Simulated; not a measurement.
**Geometry relaxation, with input and output: HF**

The run: geometry relaxation of HF. Method and program: RKS PBE0-D4/def2-TZVP.

Figures and captions count atoms from 1; the log counts them from 0 in places.

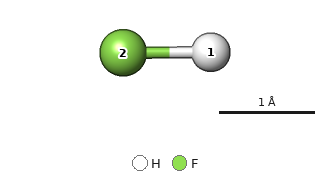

Figure 1. The structure as given in the input (ball-and-stick view, seen on its broad side; atoms are numbered from 1 in the order of the input).

Input file:
```yaml
crystal:
  periodic: [false, false, false]
  atoms:
    - {symbol: H, position_ang: [1.462657, -1.790667, 0.152511]}
    - {symbol: F, position_ang: [2.339554, -1.486789, 0.143296]}
basis:
  gaussian: {orbitals: def2-TZVP}
hamiltonian: {xc: pbe0, dispersion: d4}
relax: {f_tol: 0.005, max_steps: 200}
```

Command:
```bash
dft run in.yaml --threads 4 --pin off --events-out ev --progress --plain --max-ram 9574MiB
```

The program's output:
```
Functional definition: PBE0
  name "PBE0"
  cite "Adamo & Barone, J. Chem. Phys. 110, 6158 (1999) doi:10.1063/1.478522"
  cite "Perdew, Burke & Ernzerhof, Phys. Rev. Lett. 77, 3865 (1996) doi:10.1103/PhysRevLett.77.3865"
  parent pbe
  parameter a = 0.25
  parameter kappa = 0.804
  parameter beta = 0.06672455060314922
  exchange = (1 - a)*pbe_x(kappa = kappa, mu = beta*pi^2/3) + a*exact_x
  correlation = pbe_c(beta = beta)
200 factors; their error is unknown
mean field evaluation 1: about -2730.4199 eV, gradient 3.2e1 eV
mean field evaluation 2: about -2729.1357 eV, gradient 4.6e1 eV
mean field evaluation 4: about -2731.7871 eV, gradient 1.3e-1 eV
mean field evaluation 8: about -2731.7998 eV, gradient 1.2e-2 eV
mean field -2731.79976830 eV, -100.3917898048 hartree, gradient 6.9e-6 eV, S^2 0.000000; 0 other end points of the search recorded, 0 dependent functions left out
the calculation of the forces begins
reference -2731.79977686 eV, -100.3917901192 hartree; 5, 5 occupied and 32, 32 virtual orbitals, 200 factors
relax step   1: F+E_penalty+E_count = -2731.80128424 eV  Δ(F+E_penalty+E_count) = +0.000e0 eV  max|allowed force component| = 4.485e-1 eV/Å  Δτ_max = 0.0000 Å  (21 SCF iters, accepted)
these checks for a lower state are left out or cut short: starts, cluster_reference, orbital_swaps, neighbouring_geometries, increment
200 factors; their error is unknown
mean field evaluation 16: about -2731.7889 eV, gradient 4.7e-4 eV
mean field -2731.80161776 eV, -100.3918577709 hartree, gradient 2.5e-5 eV, S^2 0.000000; 0 other end points of the search recorded, 0 dependent functions left out
the calculation of the forces begins
reference -2731.80162622 eV, -100.3918580819 hartree; 5, 5 occupied and 32, 32 virtual orbitals, 200 factors
relax step   2: F+E_penalty+E_count = -2731.80313159 eV  Δ(F+E_penalty+E_count) = -1.847e-3 eV  max|allowed force component| = 9.371e-2 eV/Å  Δτ_max = 0.0032 Å  (25 SCF iters, accepted)
these checks for a lower state are left out or cut short: starts, cluster_reference, orbital_swaps, neighbouring_geometries, increment
200 factors; their error is unknown
mean field -2731.80169994 eV, -100.3918607912 hartree, gradient 2.5e-5 eV, S^2 0.000000; 0 other end points of the search recorded, 0 dependent functions left out
the calculation of the forces begins
reference -2731.80170838 eV, -100.3918611013 hartree; 5, 5 occupied and 32, 32 virtual orbitals, 200 factors
relax step   3: F+E_penalty+E_count = -2731.80321323 eV  Δ(F+E_penalty+E_count) = -8.164e-5 eV  max|allowed force component| = 1.974e-3 eV/Å  Δτ_max = 0.0008 Å  (25 SCF iters, accepted)
200 factors; their error is unknown
mean field evaluation 32: about -2731.7890 eV, gradient 2.0e-5 eV
```

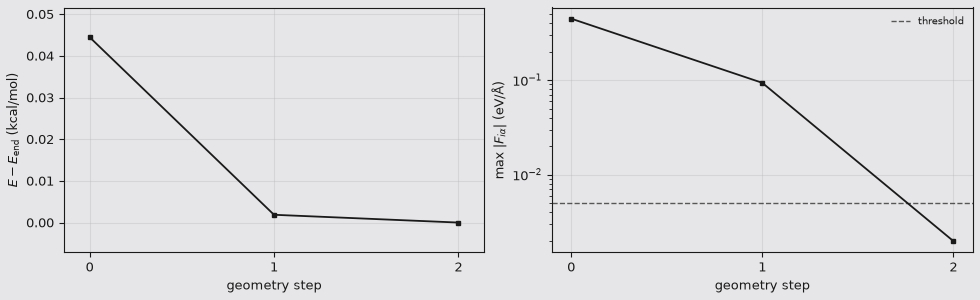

Figure 2. Progress of the relaxation, step by step (the first geometry is step 0 here and step 1 in the log). The largest moves after the best rigid fit, 0.004 Å, are those of H1 and F2. By element the largest moves are H 0.004 Å, F 0.004 Å. Distances before and after: H1–F2 0.928 → 0.920 Å. The energy falls by 0.04 kcal/mol in 2 geometry steps. The largest force component goes from 0.45 to 0.002 eV/Å. (Atoms are counted from 1 in the order of the input.)

```
mean field -2731.80169994 eV, -100.3918607912 hartree, gradient 2.5e-5 eV, S^2 0.000000; 1 other end points of the search recorded, 0 dependent functions left out
the calculation of the forces begins
reference -2731.80170838 eV, -100.3918611013 hartree; 5, 5 occupied and 32, 32 virtual orbitals, 200 factors
Total energy: -2731.80322166 eV, -100.3919167134 hartree
Atom 0 at     1.466476    -1.789344     0.152471 Å, force    -0.001974    -0.000684     0.000021 eV/Å
Atom 1 at     2.335735    -1.488112     0.143336 Å, force     0.001974     0.000684    -0.000021 eV/Å
Dipole moment:    -0.378699    -0.131234     0.003980 e Å
```

Trajectory as extended XYZ (Å, eV, eV/Å), 3 frames, from step=1 to step=3:
```
2
Properties=species:S:1:pos:R:3:forces:R:3 step=1 energy=-2731.80128
H     1.4627   -1.7907    0.1525    0.4485   0.1554  -0.0047
F     2.3396   -1.4868    0.1433   -0.4485  -0.1554   0.0047
2
Properties=species:S:1:pos:R:3:forces:R:3 step=2 energy=-2731.80313
H     1.4657   -1.7896    0.1525    0.0937   0.0325  -0.0010
F     2.3365   -1.4878    0.1433   -0.0937  -0.0325   0.0010
2
Properties=species:S:1:pos:R:3:forces:R:3 step=3 energy=-2731.80321
H     1.4665   -1.7893    0.1525   -0.0020  -0.0007   0.0000
F     2.3357   -1.4881    0.1433    0.0020   0.0007   0.0000
```

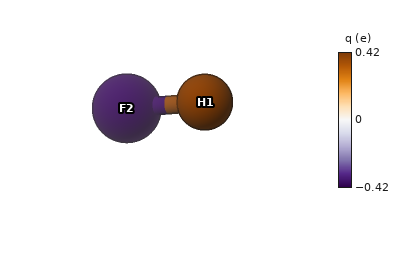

Figure 3. Mulliken charges, as the colour of each atom (ball-and-stick view, seen at a tilt; atoms are numbered from 1 in the order of the input). By element: H +0.40 and F −0.40 e.

Key numbers:

```json
{"quantity": "outcome", "value": "converged"}
{"quantity": "total energy", "value": "−2731.8032 eV"}
{"quantity": "mean-field energy", "value": "−2731.8017 eV"}
{"quantity": "dispersion energy", "value": "−0.0015 eV"}
{"quantity": "SCF solution under orbital rotations", "value": "stable"}
{"quantity": "largest force (length of the vector) at the end", "value": "0.002 eV/Å"}
{"quantity": "dipole moment", "value": "1.93 D"}
{"quantity": "hardware", "value": "4 threads of Arm Neoverse V2, 23 GiB of memory available, shared host"}
{"quantity": "peak memory", "value": "0.5 GiB"}
```

Run time: the PBE0-D4/def2-TZVP relaxation behind this (2 atoms in its input) took 0.35 s of wall time on 4 threads of Arm Neoverse V2. The machine was shared with other jobs. The program was a development build.
